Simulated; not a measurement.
# How the atoms sit in YOF

YOF, trigonal, space group R3̄m (No. 166), with a = 3.774 Å and c = 18.823 Å. This is the relaxed structure, by PBEsol.

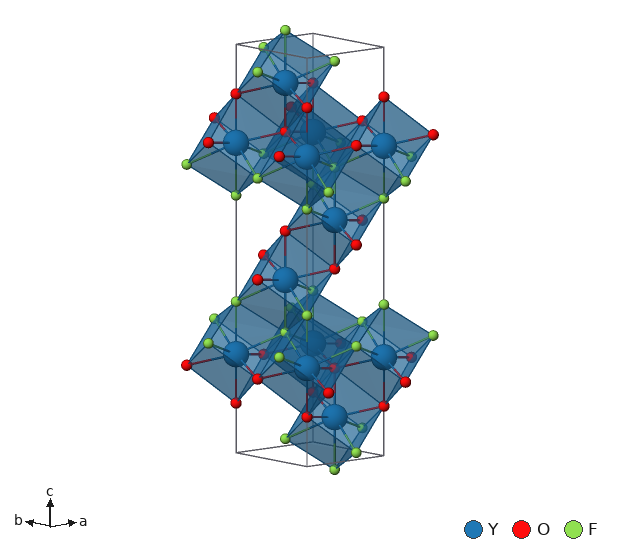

The Y atoms sit inside the shaded polyhedra. Thin lines mark the conventional cell. Atoms beyond the cell are drawn where they complete the neighbours of those inside.

Each Y has four O and four F neighbours, four at 2.25 Å and four at 2.42 Å, at the corners of a distorted cube. Each O is bound to four Y. Each F is bound to four Y. The bonds link all atoms into one three-dimensional net.

With 6 formula units in a cell of 232.1 Å³ the density is 5.32 g/cm³.

Run time: 4.6 s on 4 threads of Arm Neoverse V2, shared host (cell relaxation, PBEsol, YOF, 6 atoms, k-mesh 5×5×5, cutoff 420 eV).
